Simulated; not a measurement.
A periodic structure is given below.

```yaml
crystal:
  lattice:
    - [5.65754, 0.00000, 0.00000]
    - [0.00000, 5.65754, 0.00000]
    - [0.00000, 0.00000, 5.74240]
  atoms:
    - { symbol: Ge, position: [0.00000, 0.00000, 0.00000] }
    - { symbol: Ge, position: [0.25000, 0.25000, 0.25000] }
    - { symbol: Ge, position: [0.50000, 0.50000, 0.00000] }
    - { symbol: Ge, position: [0.75000, 0.75000, 0.25000] }
    - { symbol: Ge, position: [0.50000, 0.00000, 0.50000] }
    - { symbol: Ge, position: [0.75000, 0.25000, 0.75000] }
    - { symbol: Ge, position: [0.00000, 0.50000, 0.50000] }
    - { symbol: Ge, position: [0.25000, 0.75000, 0.75000] }
```

> Summarise the structure in words.

The element is germanium. Strictly the space group is I4_1/amd (No. 141, within 0.01 Å). It is a distorted form of a face-centred cubic structure, space group Fd-3m (No. 227) within 0.25 Å: diamond. The cell holds eight atoms. Each Ge has four Ge in a tetrahedral arrangement at 2.46 Å. The bonds build a three-dimensional framework.

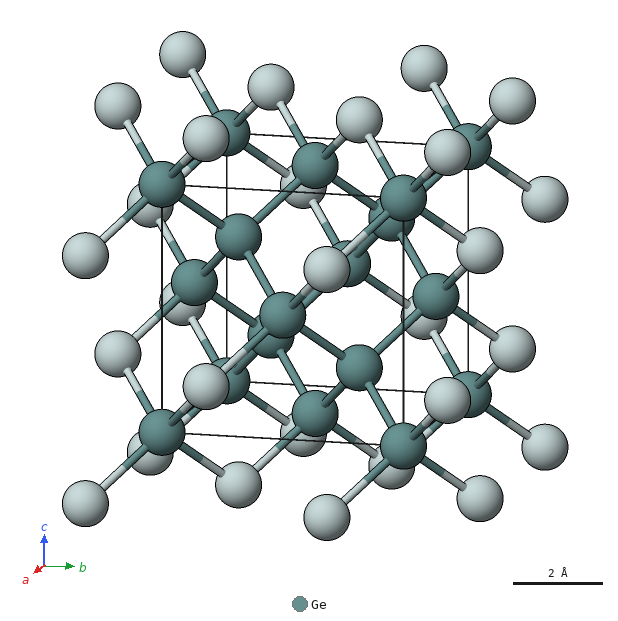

A ball-and-stick rendering, viewed slightly off an axis. The frame is the drawn cell (a repeat of the simulation cell); atoms at its boundary are shown with their periodic copies. Bonds that leave the box are completed with the atoms at their other ends, in fainter colours. Colours: germanium teal.

The structure was taken from a measured structure from the Crystallography Open Database. The cell was then strained or its atoms displaced on purpose. It was run through an electronic-structure code as a DFT input.

Cost: the PBE single point behind this (2 atoms in its input) needed 9.6 s of wall time on one thread of AMD EPYC 7R43 (Zen 3), with a peak memory of 0.48 GiB. Launch command: `dft run input.yaml --threads 1 --pin off --max-ram 2560MiB --backend cpu --events-out ev --progress --plain --runs-dir out`. The host was shared, so the time is rough. The program was a development build.
